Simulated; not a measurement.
# Where the states of Bi₂Se₃ monolayer lie

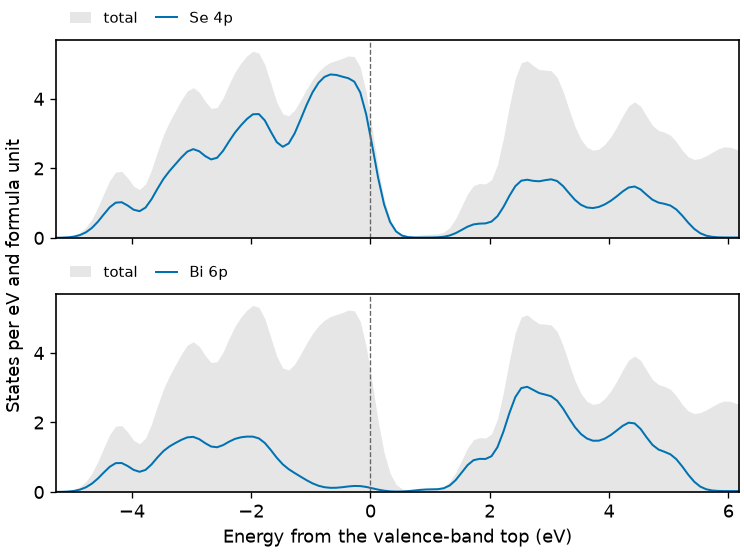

Bi₂Se₃ monolayer; a = 4.143 Å in the plane. A PBE calculation by the program (a plane-wave cutoff of 420 eV and 6 × 6 × 1 k-points). The curves are smoothed (Gaussian, σ = 0.21 eV). Zero is the top of the valence band.

The uppermost 1 eV of the filled states is mostly Se 4p (90 %). Above the gap of 1.0 eV, the first 1.5 eV of empty states are mostly Bi 6p (61 %) with Se 4p (28 %). The tallest filled peak in the plot stands near −2.0 eV and is mainly Se 4p (66 %) with Bi 6p (30 %).

PBE as a rule gives too small a gap. Spin–orbit coupling is left out. It splits the 6p states of Bi by over 1 eV, which narrows such gaps, often by several tenths of an eV.

Cost of the run (SCF, states at listed k-points, fields at the nuclei and DOS, PBE, Bi2Se3, 5 atoms, k-mesh 6×6×1, cutoff 420 eV): 37 s of wall time on 2 threads of Arm Neoverse N1, shared host.
